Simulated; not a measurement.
# Te2Pt (Moncheite, P-3m1): phonons and vibrational spectra, part 2 of 2

Task: relax Te2Pt (Moncheite, P-3m1), then find its harmonic phonons.

DFT PBEsol, scalar-relativistic, plane waves, PAW; PAW set soft_1.

So far. Step 4 (Relaxing to small forces for the phonons): The largest force component left is 0.012 meV/Å and the pressure is 0.000 GPa, within the tolerances set. The cell now holds 24.26 Å³/atom. The relaxed cell has a = 4.044, c = 5.138 Å (conventional setting).

The database entry behind the starting cell differs from later determinations by our own check (about 0.4 % short, ideal inner coordinate), so it need not match the best structure at ambient conditions.

## Step 5: Linear response at the zone centre

The zone centre is the only wavevector solved here; it holds the modes that light can see, as far as symmetry allows. No field response is asked, since the mesh shows no gap.

input.yaml

```yaml
crystal:
  lattice:
    - [4.0442821069, 0.0, 0.0]
    - [-2.0221410535, 3.5024510447, 0.0]
    - [0.0, 0.0, 5.1381840188]
  atoms:
    - { symbol: Te, position: [0.3333333333, 0.6666666667, 0.2619605246] }
    - { symbol: Te, position: [0.6666666667, 0.3333333333, 0.7380394754] }
    - { symbol: Pt, position: [0.0, 0.0, 0.0] }
kpoints:
  mp_grid: { grid: [15, 15, 10] }
hamiltonian:
  xc: pbesol
  pseudopotentials: { kind: paw, paw: { folder: soft_1 }, xc_functional: pbe }
scf:
  occupations: { method: methfessel_paxton, width: 0.2 }
output:
  eigenvalues: true
phonons:
  method: dfpt
```

Command:

```bash
> dft run input.yaml --threads 4 --pin off --max-ram 8192MiB --backend cpu --events-out ev --progress --plain --runs-dir out
```

Numbers of over 12 decimals in the logs are rounded to 6 here.

Log:

```text
[...]
Crystal: 3 atoms, lattice volume = 72.782 Å³
Basis set: ecut = 420 eV, 1409 PW (Γ), exchange–correlation on 60×60×72 points (8 copies of the dense FFT grid, shifted against one another)
Bands: 30, of which v1, the nominal top of the filled ones, is band 25 counted from 1 (24 counted from 0)
Symmetry: 12 space group operations
k-points: 608 of 2250 (irreducible under 2 space group operations, time reversal used)
[...]
SCF iter   1: F=—  HF=-26190.860724 eV  |F-HF|=—  |Δ(HF+E_count)|=         —  Δρ=7.90e-2  dr2=6.05e0  ethr=3.10e-3  ⟨swp⟩=7.1  Hψ=82052  notcnv=0
[...]
SCF iter  12: F=-26189.815504 eV  HF=-26189.815504 eV  |F-HF|=1.82e-11  |Δ(HF+E_count)|=  2.55e-11  S|Δr|=    0.00e0  Δρ=8.54e-8  dr2=6.12e-12  ethr=1.00e-12  ⟨swp⟩=7.6  Hψ=100063  notcnv=0
SCF 1 converged in 12 iterations: F = -26189.815504 eV  dr2 = 6.12e-12
[...]
DFPT response loops at Γ: preconditioner auto → Kerker (q_TF=auto, 2.563 Å⁻¹) (partly filled bands, converged f_vac=0.008); β = 1.00, the filter's whole step (`scf.mixing.beta` (0.50) is not read by the response loops under this deck's `scf.mixing.preconditioner`; to damp them name `kerker` or `kerker_dos`, under which they read `scf.mixing.beta`, and type it under 1.00, their step now; both keys bind the ground state too); Broyden in place of MSR1
SCF converged after 12 iterations
[...]
Free energy (F): -26189.815504 eV
[...]
Internal energy: -26189.813559 eV  (E = F + TS)
E sigma→0 (E₀):  -26189.815018 eV
Entropy (-TS):   -0.001945 eV (-0.648 meV/atom)
Fermi energy:    13.763600 eV
[...]
--- Band table (eV; the first three rows and the last of 608) ---
  k-point 0: bands = [... 21 lower, 11.1106, 13.2685, 13.2685, 14.6696, 14.6696, 15.3558, 16.3003, 17.9243, ... 1 higher]
  k-point 1: bands = [... 21 lower, 11.1229, 13.1637, 13.1637, 14.8114, 14.8114, 15.0378, 16.3927, 18.1589, ... 1 higher]
  k-point 2: bands = [... 21 lower, 11.1609, 12.9406, 12.9406, 14.3271, 15.1440, 15.1440, 16.6705, 18.6252, ... 1 higher]
  k-point 607: bands = [... 21 lower, 10.3421, 10.7947, 11.2617, 12.5703, 14.4561, 14.7651, 17.1435, 19.3118, ... 1 higher]
--- Phonons (Γ-DFPT): 4 representative perturbations + reference, on 608 of 2250 k-points (Σ response iterations 12) ---
  k mesh reduced under 2 symmetry operations, with k and −k counted as one. Each operation leaves every solved perturbation unchanged. A smaller set is not used because it would not reduce the number of displacements times k-points to solve
  ASR residual: 3.407e-5 → 0.000e0 eV/Å²; symmetrization residual: 3.489e-5 eV/Å²
  ASR residual per site (eV/Å²): 1.03e-5 1.03e-5 3.41e-5
  Γ frequencies (cm⁻¹): 0.00 0.00 0.00 105.38 105.38 152.29 161.49 170.15 170.15
  non-analytic LO–TO correction: not included (Born effective charges unavailable; polar crystals: no LO–TO splitting at Γ)
```

Run time: 4.7 min. Hardware: 4 threads of AMD EPYC (Zen 3), shared host; peak memory 3.7 GiB; 16 min of CPU time.

In the SCF lines HF is the Harris–Foulkes energy and dr2 the Hartree energy of the density residual, in eV; the loop may stop once dr2 is under the threshold and the program's other checks hold. Hψ counts applications of the Hamiltonian.

Numbers from this step:

```
sum-rule residual before enforcement                    : 3.41e-5 eV/Å²
point group                                             : -3m
highest optical mode at the zone centre (no LO-TO term) : 170.2 cm⁻¹
lowest optical zone-centre mode                         : 105.4 cm⁻¹
```

Patterns of degenerate modes are one choice out of their space. Modes at Γ, with each element's share of the kinetic energy:

| mode | frequency (cm⁻¹) | symmetry | Te % | Pt % |
| --- | --- | --- | --- | --- |
| 1 | 0.0 | acoustic | 57 | 43 |
| 2 | 0.0 | acoustic | 57 | 43 |
| 3 | 0.0 | acoustic | 57 | 43 |
| 4 | 105.4 | Eg | 100 | 0 |
| 5 | 105.4 | Eg | 100 | 0 |
| 6 | 152.3 | A1g | 100 | 0 |
| 7 | 161.5 | A2u | 43 | 57 |
| 8 | 170.2 | Eu | 43 | 57 |
| 9 | 170.2 | Eu | 43 | 57 |

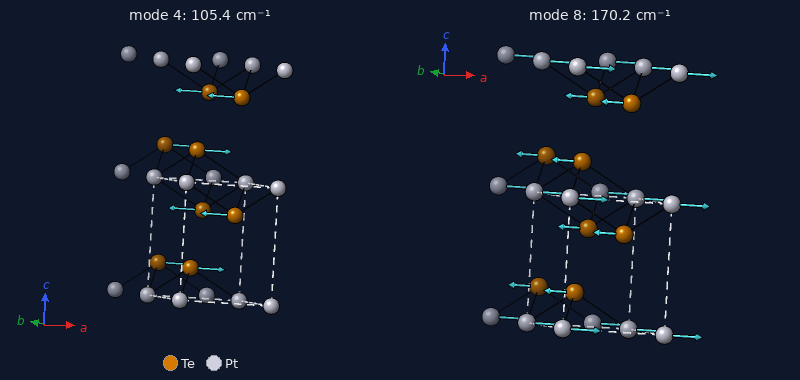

Displacement patterns of modes 4 and 8 at Γ; arrows are exaggerated. Bonds to atoms that aren't drawn are left out. 1×2×2 cells are drawn. Some periodic images of atoms are drawn too.

Before it was imposed, the acoustic sum rule was missed by 3.4e-5 eV/Å². Small misses are needed for a sound result but don't prove that mesh and cutoff are converged. The lowest optical mode is real, 105 cm⁻¹.

## Step 6: Results

```yaml
space_group_after_relaxation_within_0p01_a: P-3m1
volume_per_atom: 24.3 Å³
electronic_character: no gap on this mesh
highest_optical_mode_at_the_zone_centre_no_lo_to_term: 170 cm⁻¹
lowest_optical_zone_centre_mode: 105 cm⁻¹
imaginary_modes_at_gamma_the_only_wavevector_solved: none
```

**Reading.** The structure is stable against zone-centre distortions, since no mode there is imaginary; other wavevectors were not solved, so zone-boundary instabilities are untested. The optical modes at Γ span 105 to 170 cm⁻¹. No dispersion was computed. With no gap, or one that is small against the smearing, the frequencies hang on the k mesh and the smearing, most of all near Kohn anomalies. Spin-orbit coupling is left out, which can matter for the heavy elements here. The PAW files were made for PBE and serve the other functionals too. These are harmonic frequencies at zero temperature: anharmonic shifts, linewidths and thermal expansion are left out.

Comparison with the measured values:

| quantity | measured | PBEsol, PAW; PAW set soft_1 |
| --- | --- | --- |
| lattice constant a (Å) | 4.0257 | 4.044 (+0.5 %) |
| lattice constant c (Å) | 5.2235 | 5.138 (-1.6 %) |
| Raman mode, Eg, in-plane Te vibration (cm⁻¹) | 110 | 105 (-4.2 %) |
| Raman mode, A1g, out-of-plane Te … (cm⁻¹) | 157 | 152 (-3.0 %) |

Measured values from arxiv:1807.08227 (2018) and arxiv:1703.04242 (2017).

Verdict: The lattice constant a is off by +0.5 %: good agreement. The lattice constant c is off by -1.6 %: fair agreement. The Raman mode is off by -4.2 %: fair agreement. The Raman mode is off by -3.0 %: fair agreement. The grades are ours: good and fair within 0.7 and 1.5 % for the lattice constant a, 0.8 and 2 % for the lattice constant c and 3 and 7 % for the Raman mode. Zero-point motion and thermal expansion (measured at up to 300 K) are not in the computed lattice constants and Raman mode.

[Logs are printed without paths, hosts, clocks, repeated set-up lines and the standing remarks that a program may print on its own settings, such as how far it seeks lower states.]

[Hosts, paths, dates, database ids (printed as entryN), source tags and the programs' standing remarks are cut or masked in the printed files.]
